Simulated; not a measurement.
**Geometry relaxation of Ni (part 1 of 2)**

The run: geometry relaxation of Ni (Fm-3m, 1 atom in the cell). Method and program: DFT, PBEsol, plane waves, PAW, spin-polarised.

The structure derives from an entry of the Crystallography Open Database. Figures and captions count atoms from 1; the log counts them from 0 in places.

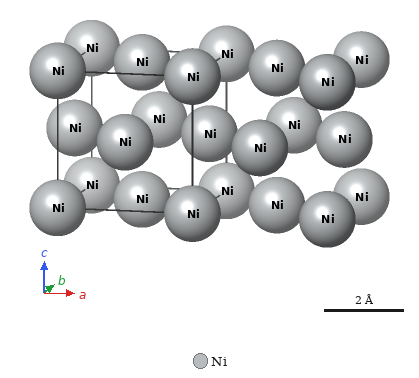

**Figure 1.** The starting structure (spheres-only view of the cell 4 times as large as that of the calculation, set on its symmetry axes, repeated 2 × 1 × 1, seen slightly off an axis).

Key numbers:

| quantity | value |
| --- | --- |
| outcome | converged |
| space group (tolerance 0.01 Å) | Fm-3m (225) |
| electrons treated | 18 |
| free energy | −5804.9775 eV |
| Fermi energy | 18.884 eV |
| gap on the k-point mesh | none (metallic) |
| net moment of the cell | 0.63 μB |
| integrated absolute moment | 0.71 μB |
| pressure | −1.98 GPa |
| final volume | 10.47 Å³ |
| largest force (length of the vector) at the end | under 0.001 eV/Å |
| final cell | a = 2.456 Å, b = 2.456 Å, c = 2.456 Å, α = 60.00°, β = 60.00°, γ = 60.00° |
| hardware | 1 thread of Arm Neoverse V2, 24 GiB of memory available, shared host |
| wall time | 33 s |
| peak memory | 0.34 GiB |

Remarks:

Settings chosen away from the usual ones: hamiltonian.xc set to pbesol (from pbe).

The input:
```yaml
crystal:
  lattice:
    - [0.0, 1.7705690686, 1.7705690686]
    - [1.7705690686, 0.0, 1.7705690686]
    - [1.7705690686, 1.7705690686, 0.0]
  atoms:
    - { symbol: Ni, position: [0.0, 0.0, 0.0], spin: 0.75 }
basis:
  ecutwfc: 420
kpoints:
  mp_grid: { grid: [20, 20, 20] }
hamiltonian:
  xc: pbesol
scf:
  occupations: { method: gaussian, width: 0.1 }
output:
  forces: true
  eigenvalues: true
  stress: true
magnetization:
  spin_polarized: true
relax:
  adjacent_minimum: "off"
  f_tol: 0.008
  max_steps: 50
  cell: { stress_tol: 0.08, p_target: -2.0 }
```

Run as:
```bash
dft run input.yaml --threads 1 --pin off --max-ram 2560MiB --backend cpu --events-out ev --progress --plain --runs-dir out
```

The program's output:
```
Engine: dft, aarch64-unknown-linux-gnu
Pseudopotentials: kind: paw
Pseudopotential: Ni, paw, valence charge 18, recommended cutoff 420 eV (normal), Ni.paw
Functional definition: PBEsol
  exchange = pbesol_x
  correlation = pbesol_c
Crystal: 1 atoms, lattice volume = 11.101 Å³
Basis set: ecut = 420 eV, 229 PW (Γ), exchange–correlation on 36×36×36 points (8 copies of the dense FFT grid, shifted against one another)
Bands: 14, of which v1, the nominal top of the filled ones, is band 9 counted from 1 (8 counted from 0)
Symmetry: 48 space group operations
Space group: Fm-3m (ITA 225), of the structure as read, at distance tolerance 2.2e-5 Å
Magnetic group: BNS 225.116 (UNI 1618), of the structure as read, at distance tolerance 2.2e-5 Å
k-points: 256 of 8000
Non-local potential: Ni, projectors of the file, l = 0: 3, l = 1: 2, l = 2: 3, l = 3: 1
PAW form: soft (Blöchl's): semilocal exchange-correlation on the pseudo side does not see the compensation charge
PAW frozen core: Ni, regenerated for the run's functional, and the local potential with it (the file was generated under x = pbe(κ = 0.804, μ = 0.2195149727645171), c = pbe(β = 0.06672455060314922))
PAW one-centre angular grid: Ni, 590 points (default); XC on 64 Gauss nodes
Initial density: superposition of atomic densities (chi_scale 0.1, normalization cell)
Starting moments: Σ|m| = 0.75 μB on 1 of 1 site
Initial wavefunctions: pseudopotential atomic-orbital guess
Functional: x = pbesol(κ = 0.804, μ = 0.12345679012345678), c = pbesol(β = 0.046)
SCF iter   1: F=—  HF=-5804.364668 eV  |F-HF|=—  |Δ(HF+E_count)|=         —  Δρ=8.42e-2 (↑3.29e-2 ↓8.42e-2)  dr2=9.03e-1  dr2_m=6.82e-2  M=0.776 μB ∫|m|=0.826 μB  β_m=0.30  ethr=3.10e-3  ⟨swp⟩=5.3  Hψ=37587  notcnv=0
Mixer restart at iter 1: flushing history
preconditioner: auto → none  [metal: Δε(μ)=0.005 eV  Ē_g=15.563 eV  σ=0.100 eV  W_gap=0.03  n_scr=0 (ndim 8)  ℏωp=35.2 eV  f_vac=0.000  D(μ)=1.79/eV (n_scr^D=26)]
SCF iter   2: F=—  HF=-5804.110842 eV  |F-HF|=—  |Δ(HF+E_count)|=   2.54e-1  Δρ=5.38e-2 (↑5.38e-2 ↓2.85e-2)  dr2=3.51e-1  dr2_m=2.07e-2  M=0.730 μB ∫|m|=0.792 μB  β_m=0.25  ethr=3.10e-3  ⟨swp⟩=2.8  Hψ=16695  notcnv=0  defer=267
SCF iter   3: F=—  HF=-5804.292687 eV  |F-HF|=—  |Δ(HF+E_count)|=   1.82e-1  Δρ=2.39e-2 (↑2.39e-2 ↓9.85e-3)  dr2=2.63e-2  dr2_m=1.71e-2  M=0.732 μB ∫|m|=0.798 μB  β_m=0.59  ethr=1.95e-3  ⟨swp⟩=2.5  Hψ=12325  notcnv=0  defer=269
SCF iter   4: F=—  HF=-5804.877258 eV  |F-HF|=—  |Δ(HF+E_count)|=         —  Δρ=2.22e-2 (↑1.01e-2 ↓2.22e-2)  dr2=6.50e-2  dr2_m=4.80e-3  M=0.660 μB ∫|m|=0.743 μB  β_m=0.62  ethr=1.46e-4  ⟨swp⟩=2.3  Hψ=14294  notcnv=0  defer=261
Mixer restart at iter 4: flushing history
SCF iter   5: F=—  HF=-5804.974594 eV  |F-HF|=—  |Δ(HF+E_count)|=   9.73e-2  Δρ=2.20e-2 (↑2.20e-2 ↓2.03e-2)  dr2=1.01e-1  dr2_m=1.55e-4  M=0.670 μB ∫|m|=0.756 μB  β_m=0.40  ethr=1.46e-4  ⟨swp⟩=2.1  Hψ=17173  notcnv=0  defer=279
SCF iter   6: F=—  HF=-5804.928697 eV  |F-HF|=—  |Δ(HF+E_count)|=   4.59e-2  Δρ=7.26e-3 (↑1.71e-3 ↓7.26e-3)  dr2=4.09e-3  dr2_m=1.48e-3  M=0.654 μB ∫|m|=0.739 μB  β_m=0.42  ethr=1.46e-4  ⟨swp⟩=2.3  Hψ=14184  notcnv=0  defer=281
SCF iter   7: F=—  HF=-5804.945731 eV  |F-HF|=—  |Δ(HF+E_count)|=   1.70e-2  Δρ=2.34e-3 (↑2.34e-3 ↓6.35e-4)  dr2=3.72e-4  dr2_m=1.03e-4  M=0.647 μB ∫|m|=0.734 μB  β_m=0.64  ethr=2.27e-5  ⟨swp⟩=2.2  Hψ=12775  notcnv=0  defer=236
SCF iter   8: F=—  HF=-5804.946581 eV  |F-HF|=—  |Δ(HF+E_count)|=   8.50e-4  Δρ=4.03e-4 (↑4.03e-4 ↓2.32e-4)  dr2=1.64e-6  dr2_m=9.55e-6  M=0.643 μB ∫|m|=0.731 μB  β_m=0.74  ethr=2.07e-6  ⟨swp⟩=1.0  Hψ=7240  notcnv=0  defer=243
SCF iter   9: F=—  HF=-5804.946675 eV  |F-HF|=—  |Δ(HF+E_count)|=   9.35e-5  Δρ=9.32e-5 (↑3.55e-5 ↓9.32e-5)  dr2=3.43e-7  dr2_m=4.00e-7  M=0.642 μB ∫|m|=0.730 μB  β_m=0.84  ethr=9.09e-9  ⟨swp⟩=2.0  Hψ=11270  notcnv=0  defer=241
SCF iter  10: F=—  HF=-5804.946677 eV  |F-HF|=—  |Δ(HF+E_count)|=   1.71e-6  Δρ=1.21e-5 (↑1.18e-5 ↓1.21e-5)  dr2=3.64e-8  dr2_m=5.69e-11  M=0.642 μB ∫|m|=0.730 μB  β_m=0.92  ethr=1.91e-9  ⟨swp⟩=2.3  Hψ=10557  notcnv=0  defer=240
SCF iter  11: F=-5804.946677 eV  HF=-5804.946677 eV  |F-HF|=1.25e-9  |Δ(HF+E_count)|=   2.40e-9  Δρ=2.52e-6 (↑2.12e-6 ↓2.52e-6)  dr2=1.37e-9  dr2_m=8.46e-12  M=0.642 μB ∫|m|=0.730 μB  ethr=2.02e-10  ⟨swp⟩=4.0  Hψ=25050  notcnv=0
SCF 1 converged in 11 iterations: F = -5804.946677 eV  dr2 = 1.37e-9
  greatest PAW one-centre occupation: 1.001 electrons in one spin orbital (limit 2), on the Ni atom at site 0 (counted from 0), in its partial waves of l = 1
relax step   1: F+E_penalty+E_count = -5804.94667661 eV  Δ(F+E_penalty+E_count) = +0.000e0 eV  max|allowed force component| = 0.000e0 eV/Å  Δτ_max = 0.0000 Å  P = -13.144 GPa  Ω = 11.101 Å³  (11 SCF iters, dr2 threshold 1.00e-7 eV, accepted)
Crystal: 1 atoms, lattice volume = 10.773 Å³
Basis set: ecut = 420 eV, 181 PW (Γ), exchange–correlation on 36×36×36 points (8 copies of the dense FFT grid, shifted against one another)
Initial density: handed on by an earlier stage of this run
Starting moments: Σ|m| = 0.75 μB on 1 of 1 site; this step starts from the density that it was given
Initial wavefunctions: those handed on with the density
iter 1 solved again at ethr=4.45e-5 eV; its pass at ethr=3.10e-3 eV (dr2=8.00e-3 eV) is discarded
SCF iter   1: F=—  HF=-5804.969681 eV  |F-HF|=—  |Δ(HF+E_count)|=         —  Δρ=6.23e-3 (↑4.89e-3 ↓6.23e-3)  dr2=7.86e-3  dr2_m=4.69e-5  M=0.646 μB ∫|m|=0.729 μB  β_m=0.30  ethr=4.45e-5  ⟨swp⟩=1.1  Hψ=44112  notcnv=0
preconditioner: auto → none  [metal: Δε(μ)=0.005 eV  Ē_g=16.790 eV  σ=0.100 eV  W_gap=0.03  n_scr=0 (ndim 8)  ℏωp=35.8 eV  f_vac=0.000  D(μ)=1.69/eV (n_scr^D=26)]
SCF iter   2: F=—  HF=-5804.967168 eV  |F-HF|=—  |Δ(HF+E_count)|=   2.51e-3  Δρ=1.57e-3 (↑1.57e-3 ↓1.35e-3)  dr2=3.38e-4  dr2_m=3.84e-6  M=0.644 μB ∫|m|=0.727 μB  β_m=0.27  ethr=4.37e-5  ⟨swp⟩=2.3  Hψ=11205  notcnv=0
SCF iter   3: F=—  HF=-5804.967282 eV  |F-HF|=—  |Δ(HF+E_count)|=   1.14e-4  Δρ=3.55e-4 (↑3.07e-4 ↓3.55e-4)  dr2=1.47e-5  dr2_m=2.17e-6  M=0.643 μB ∫|m|=0.727 μB  β_m=0.45  ethr=1.88e-6  ⟨swp⟩=2.3  Hψ=10981  notcnv=0
SCF iter   4: F=—  HF=-5804.967861 eV  |F-HF|=—  |Δ(HF+E_count)|=   5.78e-4  Δρ=6.47e-4 (↑2.36e-4 ↓6.47e-4)  dr2=4.57e-5  dr2_m=5.58e-6  M=0.641 μB ∫|m|=0.725 μB  β_m=0.73  ethr=8.15e-8  ⟨swp⟩=2.0  Hψ=11907  notcnv=0
SCF iter   5: F=—  HF=-5804.968225 eV  |F-HF|=—  |Δ(HF+E_count)|=   3.64e-4  Δρ=6.94e-4 (↑2.74e-4 ↓6.94e-4)  dr2=5.79e-5  dr2_m=5.07e-6  M=0.640 μB ∫|m|=0.724 μB  β_m=0.33  ethr=8.15e-8  ⟨swp⟩=2.4  Hψ=11506  notcnv=0
SCF iter   6: F=—  HF=-5804.968293 eV  |F-HF|=—  |Δ(HF+E_count)|=   6.80e-5  Δρ=1.38e-4 (↑1.38e-4 ↓6.08e-5)  dr2=1.97e-6  dr2_m=3.68e-7  M=0.640 μB ∫|m|=0.723 μB  β_m=0.71  ethr=8.15e-8  ⟨swp⟩=2.5  Hψ=11813  notcnv=0
SCF iter   7: F=—  HF=-5804.968389 eV  |F-HF|=—  |Δ(HF+E_count)|=   9.55e-5  Δρ=2.10e-5 (↑1.80e-5 ↓2.10e-5)  dr2=1.61e-9  dr2_m=3.63e-8  M=0.638 μB ∫|m|=0.722 μB  β_m=0.86  ethr=1.09e-8  ⟨swp⟩=2.0  Hψ=11945  notcnv=0
SCF iter   8: F=—  HF=-5804.968390 eV  |F-HF|=—  |Δ(HF+E_count)|=   1.77e-6  Δρ=3.28e-5 (↑1.81e-5 ↓3.28e-5)  dr2=1.65e-7  dr2_m=6.22e-9  M=0.638 μB ∫|m|=0.722 μB  β_m=0.93  ethr=8.92e-12  ⟨swp⟩=3.0  Hψ=16638  notcnv=0
SCF iter   9: F=-5804.968390 eV  HF=-5804.968390 eV  |F-HF|=5.88e-9  |Δ(HF+E_count)|=   2.74e-8  Δρ=7.03e-6 (↑3.76e-6 ↓7.03e-6)  dr2=7.41e-9  dr2_m=3.07e-10  M=0.638 μB ∫|m|=0.722 μB  ethr=8.92e-12  ⟨swp⟩=1.9  Hψ=22781  notcnv=0
SCF 2 converged in 9 iterations: F = -5804.968390 eV  dr2 = 7.41e-9
relax step   2: F+E_penalty+E_count = -5804.96839036 eV  Δ(F+E_penalty+E_count) = -2.171e-2 eV  max|allowed force component| = 0.000e0 eV/Å  Δτ_max = 0.0000 Å  P = -7.806 GPa  Ω = 10.773 Å³  energy of the carried Pulay correction = +1.001e-4 eV  (9 SCF iters, dr2 threshold 1.00e-7 eV, accepted)
Crystal: 1 atoms, lattice volume = 10.438 Å³
iter 1 solved again at ethr=5.37e-5 eV; its pass at ethr=3.10e-3 eV (dr2=9.66e-3 eV) is discarded
SCF iter   1: F=—  HF=-5804.979437 eV  |F-HF|=—  |Δ(HF+E_count)|=         —  Δρ=7.12e-3 (↑5.30e-3 ↓7.12e-3)  dr2=9.48e-3  dr2_m=8.31e-5  M=0.644 μB ∫|m|=0.723 μB  β_m=0.30  ethr=5.37e-5  ⟨swp⟩=1.1  Hψ=44415  notcnv=0
preconditioner: auto → none  [metal: Δε(μ)=0.003 eV  Ē_g=17.174 eV  σ=0.100 eV  W_gap=0.01  n_scr=0 (ndim 8)  ℏωp=36.3 eV  f_vac=0.000  D(μ)=1.62/eV (n_scr^D=26)]
SCF iter   2: F=—  HF=-5804.976513 eV  |F-HF|=—  |Δ(HF+E_count)|=   2.92e-3  Δρ=1.92e-3 (↑1.92e-3 ↓1.60e-3)  dr2=4.85e-4  dr2_m=5.17e-6  M=0.640 μB ∫|m|=0.719 μB  β_m=0.27  ethr=5.27e-5  ⟨swp⟩=2.4  Hψ=11607  notcnv=0
SCF iter   3: F=—  HF=-5804.976658 eV  |F-HF|=—  |Δ(HF+E_count)|=   1.45e-4  Δρ=4.14e-4 (↑3.67e-4 ↓4.14e-4)  dr2=1.96e-5  dr2_m=3.39e-6  M=0.640 μB ∫|m|=0.719 μB  β_m=0.45  ethr=2.69e-6  ⟨swp⟩=2.3  Hψ=10938  notcnv=0
SCF iter   4: F=—  HF=-5804.977447 eV  |F-HF|=—  |Δ(HF+E_count)|=   7.89e-4  Δρ=8.13e-4 (↑3.02e-4 ↓8.13e-4)  dr2=6.98e-5  dr2_m=8.19e-6  M=0.638 μB ∫|m|=0.717 μB  β_m=0.72  ethr=1.09e-7  ⟨swp⟩=2.0  Hψ=11807  notcnv=0
SCF iter   5: F=—  HF=-5804.977868 eV  |F-HF|=—  |Δ(HF+E_count)|=   4.21e-4  Δρ=9.58e-4 (↑3.84e-4 ↓9.58e-4)  dr2=1.06e-4  dr2_m=9.22e-6  M=0.636 μB ∫|m|=0.716 μB  β_m=0.30  ethr=1.09e-7  ⟨swp⟩=2.0  Hψ=9732  notcnv=0
SCF iter   6: F=—  HF=-5804.978024 eV  |F-HF|=—  |Δ(HF+E_count)|=   1.56e-4  Δρ=1.36e-4 (↑1.36e-4 ↓6.63e-5)  dr2=8.07e-7  dr2_m=7.85e-7  M=0.635 μB ∫|m|=0.715 μB  β_m=0.63  ethr=1.09e-7  ⟨swp⟩=2.0  Hψ=11766  notcnv=0
SCF iter   7: F=—  HF=-5804.978156 eV  |F-HF|=—  |Δ(HF+E_count)|=   1.32e-4  Δρ=5.26e-5 (↑5.26e-5 ↓3.79e-5)  dr2=5.13e-7  dr2_m=6.24e-9  M=0.633 μB ∫|m|=0.713 μB  β_m=0.81  ethr=4.48e-9  ⟨swp⟩=3.2  Hψ=14736  notcnv=0
SCF iter   8: F=—  HF=-5804.978156 eV  |F-HF|=—  |Δ(HF+E_count)|=   3.00e-8  Δρ=2.65e-5 (↑1.44e-5 ↓2.65e-5)  dr2=1.02e-7  dr2_m=4.24e-9  M=0.633 μB ∫|m|=0.713 μB  β_m=0.91  ethr=2.85e-9  ⟨swp⟩=1.6  Hψ=8409  notcnv=0
SCF iter   9: F=—  HF=-5804.978156 eV  |F-HF|=—  |Δ(HF+E_count)|=   9.57e-8  Δρ=5.59e-7 (↑5.59e-7 ↓4.16e-7)  dr2=5.22e-11  dr2_m=2.32e-12  M=0.633 μB ∫|m|=0.713 μB  β_m=0.95  ethr=5.64e-10  ⟨swp⟩=2.0  Hψ=9797  notcnv=0
SCF iter  10: F=-5804.978156 eV  HF=-5804.978156 eV  |F-HF|=1.82e-12  |Δ(HF+E_count)|=  9.00e-11  Δρ=1.46e-7 (↑8.48e-8 ↓1.46e-7)  dr2=3.23e-12  dr2_m=2.14e-13  M=0.633 μB ∫|m|=0.713 μB  ethr=1.00e-12  ⟨swp⟩=1.0  Hψ=21058  notcnv=0
SCF 3 converged in 10 iterations: F = -5804.978156 eV  dr2 = 3.23e-12
relax step   3: F+E_penalty+E_count = -5804.97815585 eV  Δ(F+E_penalty+E_count) = -9.765e-3 eV  max|allowed force component| = 0.000e0 eV/Å  Δτ_max = 0.0000 Å  P = -1.218 GPa  Ω = 10.438 Å³  energy of the carried Pulay correction = +2.055e-4 eV  (10 SCF iters, dr2 threshold 1.00e-7 eV, accepted)
Crystal: 1 atoms, lattice volume = 10.475 Å³
iter 1 solved again at ethr=7.17e-7 eV; its pass at ethr=3.10e-3 eV (dr2=1.29e-4 eV) is discarded
```
